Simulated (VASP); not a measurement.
**Single-point calculation of Ta (part 1 of 3)**

System: Ta (slab, 6 atoms in the cell).
Method: Kohn-Sham DFT of a periodic cell, LDA, DFT+U, VASP PAW LDA potentials, recommended, no spin polarisation (VASP 6.6.1).

The structure derives from an entry of the Crystallography Open Database. It belongs to a series of runs on one base structure; here: U = 3; the (1 0 0) slab of Ta, cut from the database cell, not relaxed.

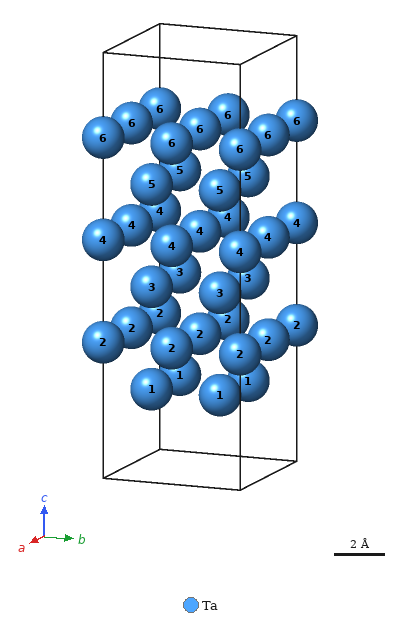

The structure (spheres-only view of the 2 × 2 repeat of the cell, with the vacuum cut short, seen slightly off an axis; atoms are numbered from 1 in the order of the input).

INCAR:
```
SYSTEM = Ta
PREC = Accurate
ENCUT = 520
EDIFF = 1E-6
ISMEAR = -1
SIGMA = 0.05
LREAL = .FALSE.
LASPH = .TRUE.
NELM = 80
ALGO = Normal
ISIF = 2
LWAVE = .FALSE.
LCHARG = .FALSE.
LMAXMIX = 4
LDAU = .TRUE.
LDAUTYPE = 2
LDAUL = 2
LDAUU = 3
LDAUJ = 0
LDAUPRINT = 1
LDIPOL = .TRUE.
IDIPOL = 3
DIPOL = 0.5 0.5 0.500
GGA = CA
```

KPOINTS:
```
regular mesh
0
G
  7 7 1
  0 0 0
```

POSCAR:
```
Ta
1.0
    2.9839906166      0.0000000000      0.0000000000
    0.0000000000      2.9839906166      0.0000000000
    0.0000000000      0.0000000000     25.5500000000
Ta
6
Direct
    0.5000000000      0.5000000000      0.2935420744
    0.0000000000      0.0000000000      0.3761252446
    0.5000000000      0.5000000000      0.4587084149
    0.0000000000      0.0000000000      0.5412915851
    0.5000000000      0.5000000000      0.6238747554
    0.0000000000      0.0000000000      0.7064579256
```

Run as:
```bash
cat potpaw_LDA.64/Ta_pv/POTCAR > POTCAR
mpirun -np 1 vasp_std > vasp.out
```

OSZICAR:
```
N       E                     dE             d eps       ncg     rms          rms(c)
DAV:   1     0.590334844782E+03    0.59033E+03   -0.37837E+04   996   0.155E+03
DAV:   2    -0.369363618133E+02   -0.62727E+03   -0.61468E+03   903   0.419E+02
DAV:   3    -0.613976790655E+02   -0.24461E+02   -0.23657E+02  1017   0.707E+01
DAV:   4    -0.625398863588E+02   -0.11422E+01   -0.11002E+01  1080   0.127E+01
DAV:   5    -0.625998875975E+02   -0.60001E-01   -0.57986E-01  1092   0.233E+00    0.291E+01
DAV:   6    -0.854016387981E+02   -0.22802E+02   -0.23165E+02  1193   0.566E+01    0.236E+01
DAV:   7    -0.642952243157E+02    0.21106E+02   -0.40388E+02  1188   0.431E+01    0.180E+01
DAV:   8    -0.592855310621E+02    0.50097E+01   -0.58013E+01  1001   0.235E+01    0.803E+00
DAV:   9    -0.561601760991E+02    0.31254E+01   -0.16297E+01  1074   0.114E+01    0.314E+00
DAV:  10    -0.563340449827E+02   -0.17387E+00   -0.13657E+00  1017   0.370E+00    0.272E+00
DAV:  11    -0.563680401850E+02   -0.33995E-01   -0.15544E-01  1145   0.147E+00    0.248E+00
DAV:  12    -0.563471698318E+02    0.20870E-01   -0.21663E-01   984   0.341E+00    0.201E+00
DAV:  13    -0.562935676066E+02    0.53602E-01   -0.77088E-02  1048   0.196E+00    0.202E+00
DAV:  14    -0.562717640938E+02    0.21804E-01   -0.32003E-02  1018   0.133E+00    0.147E+00
DAV:  15    -0.562612133941E+02    0.10551E-01   -0.12261E-02  1160   0.863E-01    0.101E+00
DAV:  16    -0.562546321613E+02    0.65812E-02   -0.38960E-02  1056   0.168E+00    0.898E-02
DAV:  17    -0.562545272961E+02    0.10487E-03   -0.32896E-03   939   0.347E-01    0.378E-02
DAV:  18    -0.562545742461E+02   -0.46950E-04   -0.28544E-04  1080   0.673E-02    0.223E-02
DAV:  19    -0.562546253724E+02   -0.51126E-04   -0.78148E-05  1001   0.644E-02    0.378E-02
DAV:  20    -0.562546349685E+02   -0.95962E-05   -0.18221E-05   944   0.313E-02    0.132E-02
DAV:  21    -0.562546458392E+02   -0.10871E-04   -0.91382E-06   840   0.174E-02    0.462E-03
DAV:  22    -0.562546506638E+02   -0.48245E-05   -0.44517E-06   712   0.648E-03    0.334E-03
DAV:  23    -0.562546526598E+02   -0.19960E-05   -0.59156E-07   640   0.392E-03    0.240E-03
DAV:  24    -0.562546573247E+02   -0.46649E-05   -0.83578E-07   640   0.443E-03    0.346E-03
DAV:  25    -0.562546605834E+02   -0.32587E-05   -0.56846E-07   616   0.735E-03    0.846E-04
DAV:  26    -0.562546629763E+02   -0.23929E-05   -0.12897E-07   573   0.151E-03    0.123E-03
DAV:  27    -0.562546658923E+02   -0.29160E-05   -0.17986E-07   589   0.193E-03    0.442E-04
DAV:  28    -0.562546659734E+02   -0.81142E-07   -0.16096E-08   558   0.614E-04
   1 F= -.56254666E+02 E0= -.56232996E+02  d E =-.433393E-01
```

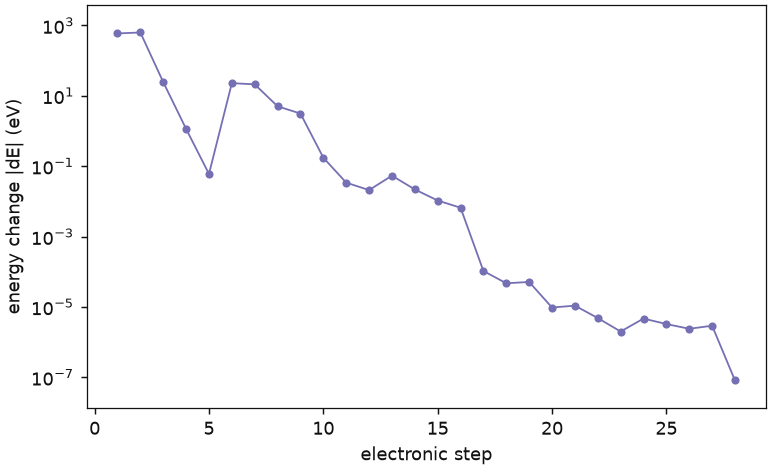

Convergence of the self-consistent field: energy change |dE| against the electronic step. It takes 28 electronic steps. The density is held fixed in the first few steps, and dE rises again when its update begins.

Parts of OUTCAR:
```
SYSTEM = Ta
   PREC = Accurate
   ENCUT = 520
   EDIFF = 1E-6
   ISMEAR = -1
   LREAL = .FALSE.
   LASPH = .TRUE.
   NELM = 80
   ISIF = 2
   GGA = CA

 ion  position               nearest neighbor table
   1  0.500  0.500  0.294-   2 2.98   2 2.98   2 2.98   2 2.98
   2  0.000  0.000  0.376-   1 2.98   1 2.98   1 2.98   1 2.98   3 2.98   3 2.98   3 2.98   3 2.98

   3  0.500  0.500  0.459-   4 2.98   4 2.98   4 2.98   4 2.98   2 2.98   2 2.98   2 2.98   2 2.98

   4  0.000  0.000  0.541-   3 2.98   3 2.98   3 2.98   3 2.98   5 2.98   5 2.98   5 2.98   5 2.98

   5  0.500  0.500  0.624-   6 2.98   6 2.98   6 2.98   6 2.98   4 2.98   4 2.98   4 2.98   4 2.98

   6  0.000  0.000  0.706-   5 2.98   5 2.98   5 2.98   5 2.98

  LATTYP: Found a simple tetragonal cell.
 ALAT       =     2.9839906166
 C/A-ratio  =     8.5623593646

  Lattice vectors:

 A1 = (   2.9839906166,   0.0000000000,   0.0000000000)
 A2 = (   0.0000000000,   2.9839906166,   0.0000000000)
 A3 = (   0.0000000000,   0.0000000000,  25.5500000000)

Analysis of symmetry for initial positions (statically):
=====================================================================
 Subroutine PRICEL returns:
 Original cell was already a primitive cell.

 Routine SETGRP: Setting up the symmetry group for a
 simple tetragonal supercell.

 Subroutine GETGRP returns: Found 16 space group operations
 (whereof  8 operations were pure point group operations)
 out of a pool of 16 trial point group operations.

The static configuration has the point symmetry C_4v.
 The point group associated with its full space group is D_4h.

Analysis of symmetry for dynamics (positions and initial velocities):
=====================================================================
 Subroutine PRICEL returns:
 Original cell was already a primitive cell.

 Routine SETGRP: Setting up the symmetry group for a
 simple tetragonal supercell.

 Subroutine GETGRP returns: Found 16 space group operations
 (whereof  8 operations were pure point group operations)
 out of a pool of 16 trial point group operations.

The dynamic configuration has the point symmetry C_4v.
 The point group associated with its full space group is D_4h.

 Subroutine INISYM returns: Found 16 space group operations
 (whereof  8 operations are pure point group operations),
 and found     1 'primitive' translations

----------------------------------------------------------------------------------------

                                     Primitive cell

  volume of cell :     227.5023

  direct lattice vectors                    reciprocal lattice vectors
     2.983990617  0.000000000  0.000000000     0.335121697  0.000000000  0.000000000
     0.000000000  2.983990617  0.000000000     0.000000000  0.335121697  0.000000000
     0.000000000  0.000000000 25.550000000     0.000000000  0.000000000  0.039138943

  length of vectors
     2.983990617  2.983990617 25.550000000     0.335121697  0.335121697  0.039138943

  position of ions in fractional coordinates (direct lattice)
     0.500000000  0.500000000  0.293542074
     0.000000000  0.000000000  0.376125245
     0.500000000  0.500000000  0.458708415
     0.000000000  0.000000000  0.541291585
     0.500000000  0.500000000  0.623874755
     0.000000000  0.000000000  0.706457926

  ion indices of the primitive-cell ions
   primitive index   ion index
                 1           1
                 2           2
                 3           3
                 4           4
                 5           5
                 6           6

----------------------------------------------------------------------------------------

 KPOINTS: regular mesh

Automatic generation of k-mesh.
 Grid dimensions read from file:
 generate k-points for:    7    7    1

 Generating k-lattice:

  Cartesian coordinates                     Fractional coordinates (reciprocal lattice)
     0.047874528  0.000000000  0.000000000     0.142857143  0.000000000  0.000000000
     0.000000000  0.047874528  0.000000000     0.000000000  0.142857143  0.000000000
     0.000000000  0.000000000  0.039138943     0.000000000  0.000000000  1.000000000

  Length of vectors
     0.047874528  0.047874528  0.039138943

  Shift w.r.t. Gamma in fractional coordinates (k-lattice)
     0.000000000  0.000000000  0.000000000

 Subroutine IBZKPT returns following result:
 ===========================================

 Found     10 irreducible k-points:

 Following reciprocal coordinates:
            Coordinates               Weight
  0.000000  0.000000  0.000000      1.000000
  0.142857  0.000000  0.000000      4.000000
  0.285714  0.000000  0.000000      4.000000
  0.428571  0.000000  0.000000      4.000000
  0.142857  0.142857  0.000000      4.000000
  0.285714  0.142857  0.000000      8.000000
  0.428571  0.142857  0.000000      8.000000
  0.285714  0.285714  0.000000      4.000000
  0.428571  0.285714  0.000000      8.000000
  0.428571  0.428571  0.000000      4.000000
   k-points           NKPTS =     10   k-points in BZ     NKDIM =     10   number of bands    NBANDS=     39
   number of dos      NEDOS =    301   number of ions     NIONS =      6
   total plane-waves  NPLWV = 110592
   dimension x,y,z NGX =    24 NGY =   24 NGZ =  192
   dimension x,y,z NGXF=    48 NGYF=   48 NGZF=  384
   ions per type =               6
   NGX,Y,Z   is equivalent  to a cutoff of  13.37, 13.37, 12.49 a.u.
   NGXF,Y,Z  is equivalent  to a cutoff of  26.74, 26.74, 24.99 a.u.
 SYSTEM =  Ta
   PREC   = accura    normal or accurate (medium, high low for compatibility)
   ISTART =      0    job   : 0-new  1-cont  2-samecut
   ICHARG =      2    charge: 1-file 2-atom 10-const
   ISPIN  =      1    spin polarized calculation?
   LNONCOLLINEAR =      F non collinear calculations
   LSORBIT =      F    spin-orbit coupling
   LASPH  =      T    aspherical Exc in radial PAW
   ENCUT  =  520.0 eV  38.22 Ry    6.18 a.u.   5.55  5.55 47.51*2*pi/ulx,y,z
   NELM   =     80;   NELMIN=  2; NELMDL= -5     # of ELM steps
   EDIFF  = 0.1E-05   stopping-criterion for ELM
   LREAL  =      F    real-space projection
   EDIFFG = 0.1E-04   stopping-criterion for IOM
   NSW    =      0    number of steps for IOM
   IBRION =     -1    ionic relax: 0-MD 1-quasi-New 2-CG
   NFREE  =      0    steps in history (QN), initial steepest desc. (CG)
   ISIF   =      2    stress and relaxation
   ISYM   =      2    0-nonsym 1-usesym 2-fastsym
   POTIM  = 0.5000    time-step for ionic-motion
   TEBEG  =    0.0;   TEEND  =   0.0 temperature during run
   PSTRESS=    0.0 pullay stress
   NELECT =      66.0000    total number of electrons
   NUPDOWN=      -1.0000    fix difference up-down
   EMIN   =  10.00;   EMAX   =-10.00  energy-range for DOS
   EFERMI =   0.00;   METHOD = LEGACY
   ISMEAR =    -1;   SIGMA  =   0.05  broadening in eV -4-tet -1-fermi 0-gaus
   EFERMI_NEDOS =   21; number of points for ismear=-14 and -15
   IALGO  =     38    algorithm
   IMIX   =      4    mixing-type and parameters
     AMIX     =   0.40;   BMIX     =  1.00
     AMIX_MAG =   1.60;   BMIX_MAG =  1.00
  volume/ion in A,a.u.               =      37.92       255.88
  Fermi-wavevector in a.u.,A,eV,Ry     =   1.083746  2.047983 15.980118  1.174506
  Thomas-Fermi vector in A             =   2.219820
   LORBIT       =      0    0 simple, 1 ext, 2 COOP (PROOUT), +10 PAW based schemes
 LDA+U is selected, type is set to LDAUTYPE =  2
   angular momentum for each species LDAUL =     2
   U (eV)           for each species LDAUU =   3.0
   J (eV)           for each species LDAUJ =   0.0
   GGA     = CA    functional components
   LHFCALC =     F    Hartree Fock is set to
   AEXX    =    0.0000 exact exchange contribution
   IVDW    =     0    specifies the selected vdW correction
   LEPSILON=     F    determine dielectric tensor
   LRPA    =     F    only Hartree local field effects (RPA)
 non-spin polarized calculation
  energy-cutoff  :      520.00
  volume of cell :      227.50
 maximum number of plane-waves:      6175
 NGX is ok and might be reduce to    24
   NGX = 11   NGY = 11   NGZ = 95

atom =   1  type =  1  l = 2

 onsite density matrix

spin component  1

  0.1743  0.0000  0.0000 -0.0000  0.0000
  0.0000  0.2324  0.0000  0.0000 -0.0000
  0.0000  0.0000  0.1920 -0.0000 -0.0000
 -0.0000  0.0000 -0.0000  0.2324 -0.0000
  0.0000 -0.0000 -0.0000 -0.0000  0.2782

spin component  2

  0.1743  0.0000  0.0000 -0.0000  0.0000
  0.0000  0.2324  0.0000  0.0000 -0.0000
  0.0000  0.0000  0.1920 -0.0000 -0.0000
 -0.0000  0.0000 -0.0000  0.2324 -0.0000
  0.0000 -0.0000 -0.0000 -0.0000  0.2782

 occupancies and eigenvectors

  o =  0.1743  v =  1.0000  0.0000  0.0000  0.0000  0.0000  0.0000  0.0000  0.0000  0.0000  0.0000      0.0000  0.0000  0.0000  0.0000  0.0000  0.0000  0.0000  0.0000  0.0000  0.0000
  o =  0.1743  v =  0.0000  0.0000  0.0000  0.0000  0.0000  1.0000  0.0000  0.0000  0.0000  0.0000      0.0000  0.0000  0.0000  0.0000  0.0000  0.0000  0.0000  0.0000  0.0000  0.0000
  o =  0.1920  v =  0.0000 -0.0000  1.0000 -0.0000  0.0000  0.0000  0.0000  0.0000  0.0000  0.0000      0.0000  0.0000  0.0000  0.0000  0.0000  0.0000  0.0000  0.0000  0.0000  0.0000
  o =  0.1920  v =  0.0000  0.0000  0.0000  0.0000  0.0000  0.0000 -0.0000  1.0000 -0.0000  0.0000      0.0000  0.0000  0.0000  0.0000  0.0000  0.0000  0.0000  0.0000  0.0000  0.0000
  o =  0.2324  v =  0.0000 -0.9723 -0.0000  0.2338 -0.0000  0.0000  0.0000  0.0000  0.0000  0.0000      0.0000  0.0000  0.0000  0.0000  0.0000  0.0000  0.0000  0.0000  0.0000  0.0000
  o =  0.2324  v =  0.0000  0.0000  0.0000  0.0000  0.0000  0.0000 -0.9723 -0.0000  0.2338 -0.0000      0.0000  0.0000  0.0000  0.0000  0.0000  0.0000  0.0000  0.0000  0.0000  0.0000
  o =  0.2324  v =  0.0000  0.0000  0.0000  0.0000  0.0000  0.0000 -0.2338 -0.0000 -0.9723 -0.0000      0.0000  0.0000  0.0000  0.0000  0.0000  0.0000  0.0000  0.0000  0.0000  0.0000
  o =  0.2324  v =  0.0000 -0.2338 -0.0000 -0.9723 -0.0000  0.0000  0.0000  0.0000  0.0000  0.0000      0.0000  0.0000  0.0000  0.0000  0.0000  0.0000  0.0000  0.0000  0.0000  0.0000
  o =  0.2782  v =  0.0000  0.0000  0.0000  0.0000  0.0000  0.0000  0.0000  0.0000  0.0000 -1.0000      0.0000  0.0000  0.0000  0.0000  0.0000  0.0000  0.0000  0.0000  0.0000  0.0000
  o =  0.2782  v =  0.0000  0.0000  0.0000  0.0000 -1.0000  0.0000  0.0000  0.0000  0.0000  0.0000      0.0000  0.0000  0.0000  0.0000  0.0000  0.0000  0.0000  0.0000  0.0000  0.0000

atom =   2  type =  1  l = 2

 onsite density matrix

spin component  1

  0.1650  0.0000  0.0000  0.0000  0.0000
  0.0000  0.2447 -0.0000 -0.0000  0.0000
  0.0000 -0.0000  0.1881  0.0000  0.0000
  0.0000 -0.0000  0.0000  0.2447  0.0000
  0.0000  0.0000  0.0000  0.0000  0.2553

spin component  2

  0.1650  0.0000  0.0000  0.0000  0.0000
  0.0000  0.2447 -0.0000 -0.0000  0.0000
  0.0000 -0.0000  0.1881  0.0000  0.0000
  0.0000 -0.0000  0.0000  0.2447  0.0000
  0.0000  0.0000  0.0000  0.0000  0.2553

 occupancies and eigenvectors

  o =  0.1650  v =  1.0000  0.0000  0.0000  0.0000  0.0000  0.0000  0.0000  0.0000  0.0000  0.0000      0.0000  0.0000  0.0000  0.0000  0.0000  0.0000  0.0000  0.0000  0.0000  0.0000
  o =  0.1650  v =  0.0000  0.0000  0.0000  0.0000  0.0000  1.0000  0.0000  0.0000  0.0000  0.0000      0.0000  0.0000  0.0000  0.0000  0.0000  0.0000  0.0000  0.0000  0.0000  0.0000
  o =  0.1881  v =  0.0000 -0.0000  1.0000 -0.0000 -0.0000  0.0000  0.0000  0.0000  0.0000  0.0000      0.0000  0.0000  0.0000  0.0000  0.0000  0.0000  0.0000  0.0000  0.0000  0.0000
  o =  0.1881  v =  0.0000  0.0000  0.0000  0.0000  0.0000  0.0000 -0.0000  1.0000 -0.0000 -0.0000      0.0000  0.0000  0.0000  0.0000  0.0000  0.0000  0.0000  0.0000  0.0000  0.0000
  o =  0.2447  v =  0.0000  0.0198 -0.0000 -0.9998 -0.0000  0.0000  0.0000  0.0000  0.0000  0.0000      0.0000  0.0000  0.0000  0.0000  0.0000  0.0000  0.0000  0.0000  0.0000  0.0000
  o =  0.2447  v =  0.0000  0.0000  0.0000  0.0000  0.0000  0.0000  0.0198 -0.0000 -0.9998 -0.0000      0.0000  0.0000  0.0000  0.0000  0.0000  0.0000  0.0000  0.0000  0.0000  0.0000
  o =  0.2447  v =  0.0000 -0.9998 -0.0000 -0.0198  0.0000  0.0000  0.0000  0.0000  0.0000  0.0000      0.0000  0.0000  0.0000  0.0000  0.0000  0.0000  0.0000  0.0000  0.0000  0.0000
  o =  0.2447  v =  0.0000  0.0000  0.0000  0.0000  0.0000  0.0000 -0.9998 -0.0000 -0.0198  0.0000      0.0000  0.0000  0.0000  0.0000  0.0000  0.0000  0.0000  0.0000  0.0000  0.0000
  o =  0.2553  v =  0.0000  0.0000  0.0000  0.0000  1.0000  0.0000  0.0000  0.0000  0.0000  0.0000      0.0000  0.0000  0.0000  0.0000  0.0000  0.0000  0.0000  0.0000  0.0000  0.0000
  o =  0.2553  v =  0.0000  0.0000  0.0000  0.0000  0.0000  0.0000  0.0000  0.0000  0.0000  1.0000      0.0000  0.0000  0.0000  0.0000  0.0000  0.0000  0.0000  0.0000  0.0000  0.0000

atom =   3  type =  1  l = 2

 onsite density matrix

spin component  1

  0.1794 -0.0000 -0.0000 -0.0000 -0.0000
 -0.0000  0.2543  0.0000  0.0000  0.0000
 -0.0000  0.0000  0.1665  0.0000 -0.0000
 -0.0000  0.0000  0.0000  0.2543  0.0000
 -0.0000  0.0000 -0.0000  0.0000  0.2509

spin component  2

  0.1794 -0.0000 -0.0000 -0.0000 -0.0000
 -0.0000  0.2543  0.0000  0.0000  0.0000
 -0.0000  0.0000  0.1665  0.0000 -0.0000
 -0.0000  0.0000  0.0000  0.2543  0.0000
 -0.0000  0.0000 -0.0000  0.0000  0.2509

 occupancies and eigenvectors
```
